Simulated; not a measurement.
# Run report: Mg, field-gradient calculation

System: Mg (1 atom in the cell).
Method: DFT, PBE, PAW with the program's default frozen-core files, scalar-relativistic, no spin polarisation.

The structure derives from a Materials Project entry. It belongs to a series of runs on one base structure; here: equal xy, yz and zx shear strains of -3 %, PAW files. Figures and captions count atoms from 1; the log counts them from 0 in places.

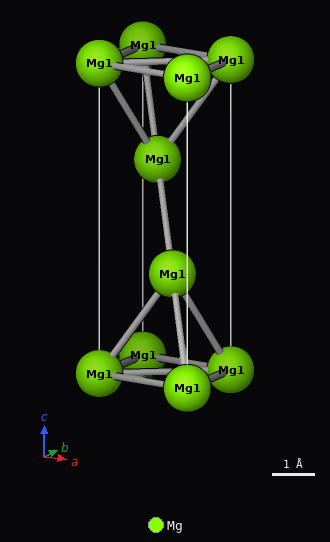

The structure as given in the input (ball-and-stick view of the cell 3 times as large as that of the calculation, set on its symmetry axes, seen slightly off an axis; atoms are numbered from 1 in the order of the input). Near neighbours in the crystal (not all of them lie inside the picture): Mg has 12 Mg at 3.13 to 3.22 Å.

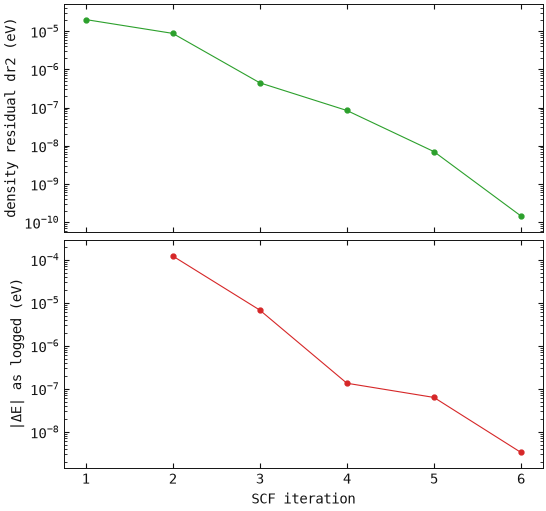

Convergence of the self-consistent field: density residual dr2 and size of the energy change against the SCF iteration. The residual falls at every step.

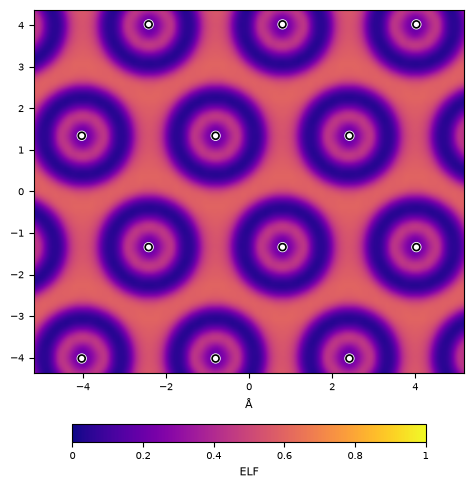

ELF on the (011̄) plane of the conventional cell. Circles mark the nuclei in the plane (Mg). The section cuts through Mg sites. Mg–Mg (3.13 Å): the ELF is about 0.60 at the midpoint (metallic bonding. Mg–Mg (3.22 Å): the ELF is about 0.55 at the midpoint, which marks nearly free electrons, as in a simple metal. The fields are those of the smooth PAW valence density.

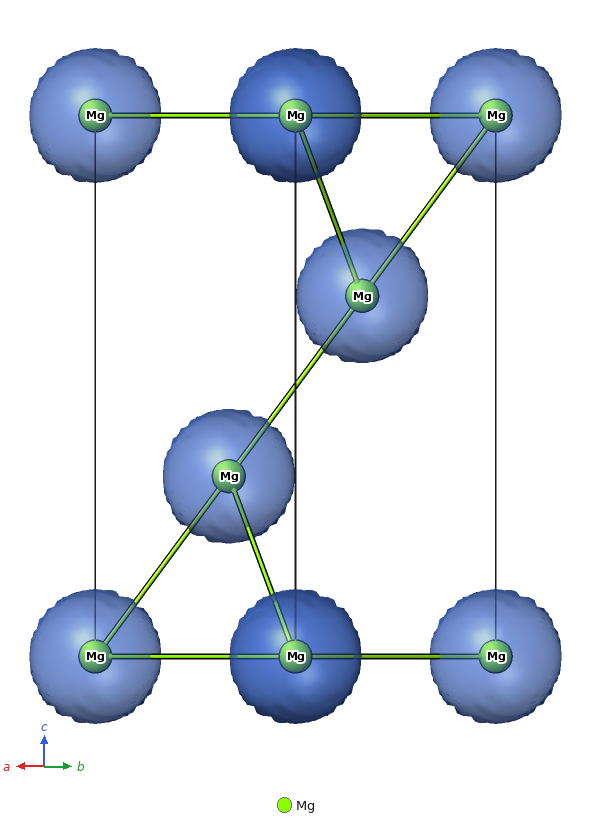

Isosurface of the valence electron density at 0.15 e/Å³ (blue), seen along [110]. Sticks mark near contacts. The outline is the cell set on symmetry axes. At this value the density breaks into separate islands; it holds about 80 % of the electrons treated as valence (semicore included). It is pinched off along the Mg–Mg (3.13 Å) and Mg–Mg (3.22 Å) contacts. On the grid the lowest density along these lines, outside the cores, is 0.1 e/Å³ (Mg–Mg, 3.13 Å) and 0.1 e/Å³ (Mg–Mg, 3.22 Å).

The input and output of the run follow.

Input:
```yaml
crystal:
  lattice:
    - [-0.06732768, 2.21059216, 2.21059216]
    - [2.21059216, -0.06732768, 2.21059216]
    - [2.21059216, 2.21059216, -0.06732768]
  atoms:
    - { symbol: Mg, position: [0.0, 0.0, 0.0] }
kpoints:
  mp_grid: { grid: [16, 16, 16] }
scf:
  occupations: { method: fermi_dirac, width: 0.03 }
hamiltonian:
  xc: pbe
  pseudopotentials: { kind: paw }
output:
  forces: true
  stress: true
  eigenvalues: true
  efg: { contact_densities: true }
  write_density: true
  write_potential: true
  elf: true
  volumetric_format: npy
```

Launch command:
```bash
dft run input.yaml --threads 1 --pin off --max-ram 3072MiB --backend cpu --events-out ev --progress --plain --runs-dir out
```

The program's output:
```
Engine: dft, x86_64-unknown-linux-gnu
Pseudopotentials: kind: paw
Pseudopotential: Mg, paw, valence charge 10, recommended cutoff 420 eV (normal), Mg.paw
Functional definition: PBE
  parameter kappa = 0.804
  parameter beta = 0.06672455060314922
  exchange = pbe_x(kappa = kappa, mu = beta*pi^2/3)
  correlation = pbe_c(beta = beta)
Crystal: 1 atoms, lattice volume = 22.592 Å³
Basis set: ecut = 420 eV, 435 PW (Γ), exchange–correlation on 48×48×48 points (8 copies of the dense FFT grid, shifted against one another)
Bands: 9, of which v1, the nominal top of the filled ones, is band 5 counted from 1 (4 counted from 0)
Symmetry: 12 space group operations
Space group: R-3m (ITA 166), of the structure as read, at distance tolerance 2.8e-5 Å
k-points: 417 of 4096
Non-local potential: Mg, projectors of the file, l = 0: 3, l = 1: 2, l = 2: 1
PAW form: soft (Blöchl's): semilocal exchange-correlation on the pseudo side does not see the compensation charge
PAW one-centre angular grid: Mg, 110 points (default); XC on 64 Gauss nodes
Initial density: superposition of atomic densities (neutral atoms: chi_scale 0, normalization atom), corrected by the library's trained network
Initial wavefunctions: pseudopotential atomic-orbital guess
Functional: x = pbe(κ = 0.804, μ = 0.2195149727645171), c = pbe(β = 0.06672455060314922)
SCF iter   1: F=—  HF=-1923.783086 eV  |F-HF|=—  |Δ(HF+E_count)|=         —  Δρ=4.46e-4  dr2=2.01e-5  ethr=1.77e-3  ⟨swp⟩=6.0  Hψ=27563  notcnv=0
preconditioner: auto → none  [metal: Δε(μ)=0.017 eV  Ē_g=9.992 eV  σ=0.030 eV  W_gap=0.14  n_scr=0 (ndim 8)  ℏωp=11.0 eV  f_vac=0.000  D(μ)=0.45/eV (n_scr^D=0)]
SCF iter   2: F=—  HF=-1923.783207 eV  |F-HF|=—  |Δ(HF+E_count)|=   1.21e-4  Δρ=2.67e-4  dr2=8.73e-6  ethr=2.01e-7  ⟨swp⟩=2.8  Hψ=9855  notcnv=0
SCF iter   3: F=—  HF=-1923.783214 eV  |F-HF|=—  |Δ(HF+E_count)|=   6.70e-6  Δρ=7.36e-5  dr2=4.43e-7  ethr=8.73e-8  ⟨swp⟩=2.0  Hψ=5428  notcnv=0
iter 4 did not close the SCF: its close was put off for the readings that it lacked (scf_convergence_deferred on its scf_iter line)
SCF iter   4: F=-1923.783214 eV  HF=-1923.783214 eV  |F-HF|=1.03e-7  |Δ(HF+E_count)|=   1.34e-7  Δρ=2.77e-5  dr2=8.36e-8  ethr=4.43e-9  ⟨swp⟩=2.0  Hψ=5846  notcnv=0
iter 5 did not close the SCF: its close was put off for the readings that it lacked (scf_convergence_deferred on its scf_iter line)
SCF iter   5: F=-1923.783214 eV  HF=-1923.783214 eV  |F-HF|=5.46e-9  |Δ(HF+E_count)|=   6.27e-8  Δρ=7.46e-6  dr2=7.00e-9  ethr=8.36e-10  ⟨swp⟩=2.1  Hψ=5325  notcnv=0
SCF iter   6: F=-1923.783214 eV  HF=-1923.783214 eV  |F-HF|=1.35e-10  |Δ(HF+E_count)|=   3.30e-9  Δρ=1.02e-6  dr2=1.44e-10  ethr=7.00e-11  ⟨swp⟩=4.9  Hψ=16704  notcnv=0
SCF 1 converged in 6 iterations: F = -1923.783214 eV  dr2 = 1.44e-10
  greatest PAW one-centre occupation: 1.000 electrons in one spin orbital (limit 2), on the Mg atom at site 0 (counted from 0), in its partial waves of l = 0
SCF converged after 6 iterations
Free energy (F): -1923.783214 eV
Harris-Foulkes:  -1923.783214 eV  (|F-HF|=1.35e-10)
Internal energy: -1923.781847 eV  (E = F + TS)
E sigma→0 (E₀):  -1923.782530 eV
Entropy (-TS):   -0.001367 eV (-1.367 meV/atom)
Fermi energy:    5.756633 eV
--- Per-component energies (eV) ---
  E_band       = -355.941899
  E_kinetic    = 74.951883
  E_local      = -1614.500304  (includes V_loc(G=0)·N_el)
  E_nonlocal   = 95.741758
  E_hartree    = 576.407803
  E_xc         = -28.479442
  E_vxc        = -36.742843  (∫ρ·V_xc dr)
  E_paw        = -292.495668  (= ΣΔE_a)
  E_vpaw       = -28.207688  (= ΣTr[D̂ρ^β])
  E_aug_tail   = -0.000003  (compensation charges beyond the density's cutoff)
  E_ewald      = -735.407872
  E_smearing   = -0.001367  (= −TS)
  E_closure    = -0.000000  (closes the sum)
  Σ components = -1923.783214   (vs F -1923.783214, Δ=0.00e0)
--- Forces (eV/Å), atoms counted from 1 ---
  atom   1  Mg     0.00000000     0.00000000    -0.00000000
  max |Σ_I F_I| component: 2.47e-32 eV/Å
--- Stress (GPa, compression-positive) ---
        0.967325       0.740567       0.740567
        0.740567       0.967325       0.740567
        0.740567       0.740567       0.967325
  P = ⅓ Tr σ = 0.9673 GPa (9.673 kbar)
--- PAW observables at the nuclei: V_zz in 10²¹ V/m², potentials from the cell's mean, atoms counted from 1 ---
  atom   1  Mg V_zz =    -0.187068   η = 0.0000   by run symmetry: allowed
            electrostatic potential = -1098.806117 V   contact ρ = 7801.101295 e/Å³
--- Band table (eV; the first three rows and the last of 417) ---
  k-point 0: bands = ["-70.1861", "-36.9236", "-36.9236", "-36.9196", "-1.2183", "17.8152", "17.8152", "18.9899", "19.8061"]
  k-point 1: bands = ["-70.1860", "-36.9247", "-36.9237", "-36.9200", "-1.1318", "16.4920", "17.6362", "18.6185", "20.0578"]
  k-point 2: bands = ["-70.1856", "-36.9281", "-36.9242", "-36.9208", "-0.8731", "14.4669", "17.2972", "18.1924", "20.0737"]
  k-point 416: bands = ["-70.1822", "-36.9583", "-36.9301", "-36.9301", "4.2922", "4.9145", "16.6759", "16.6759", "17.4169"]
```

File rho_z.tsv:
```
# z_ang	rho[e/angstrom^3]
# format = dft-planar-average/11
# lattice	-0.067327680	2.210592160	2.210592160
# lattice	2.210592160	-0.067327680	2.210592160
# lattice	2.210592160	2.210592160	-0.067327680
# sites	1
# site	12	0.000000000	0.000000000	0.000000000
0.000000	1.559498e0
0.130291	1.429462e0
0.260581	1.100361e0
0.390872	7.137105e-1
0.521162	4.010797e-1
0.651453	2.163110e-1
0.781744	1.358838e-1
0.912034	1.087038e-1
1.042325	9.939267e-2
1.172615	9.520607e-2
1.302906	9.328309e-2
1.433197	9.243620e-2
1.563487	9.216070e-2
1.693778	9.243620e-2
1.824068	9.328309e-2
1.954359	9.520607e-2
2.084650	9.939267e-2
2.214940	1.087038e-1
2.345231	1.358838e-1
2.475521	2.163110e-1
2.605812	4.010797e-1
2.736103	7.137105e-1
2.866393	1.100361e0
2.996684	1.429462e0
```

Results in brief:

```tsv
quantity	value
outcome	converged
space group (tolerance 0.01 Å)	R-3m (166)
electrons treated	10
free energy	−1923.7832 eV
Fermi energy	5.757 eV
pressure	0.97 GPa
field gradient V_zz (10²¹ V/m²)	Mg −0.19
largest force (length of the vector)	under 0.001 eV/Å
hardware	1 thread of Intel Xeon @ 2.90GHz (Ice Lake), 64 GiB of memory available, shared host
wall time	5.4 s
peak memory	0.42 GiB
```
